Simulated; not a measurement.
# In on the Ga site in GaP: how the atoms around it move

In on the Ga site in GaP, a crystal with space group F4̄3m: charge state +1, in a supercell of 54 atoms whose total spin moment was set to 1 μB. The atoms were relaxed with r²SCAN.

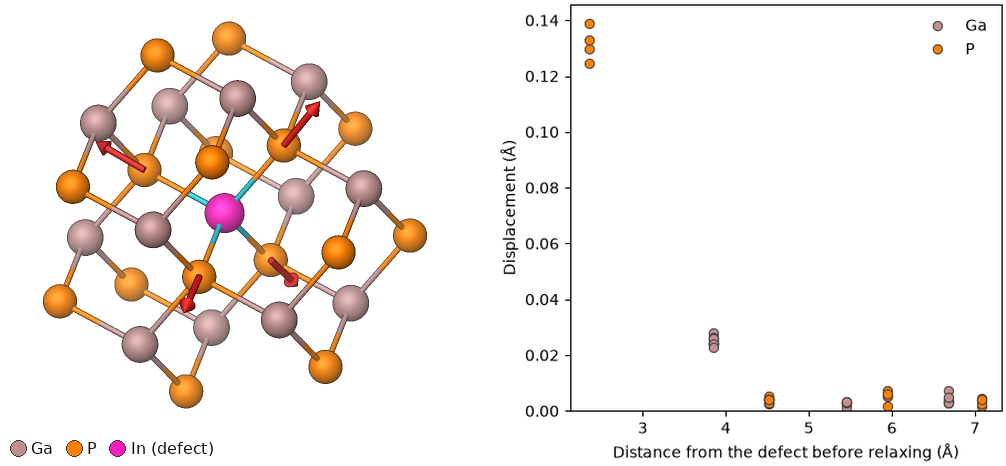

Left: the surroundings of the defect before relaxing, with arrows 11 times as long as the displacements. Right: how far each other atom moves.

The nearest neighbours of the In atom are four P. Their distance from it grows from 2.36 to 2.49 Å on average. The largest displacement of another atom is 0.14 Å; beyond 5.8 Å, half the shortest distance between a defect and its periodic image, no atom moves by more than 0.01 Å.

Run time: 25 min on 4 threads of Arm Neoverse V1, shared host (relaxation of atoms, r2SCAN, spin-polarised, InGa26P27, 54 atoms, charge +1, k-mesh 2×2×2, cutoff 500 eV).
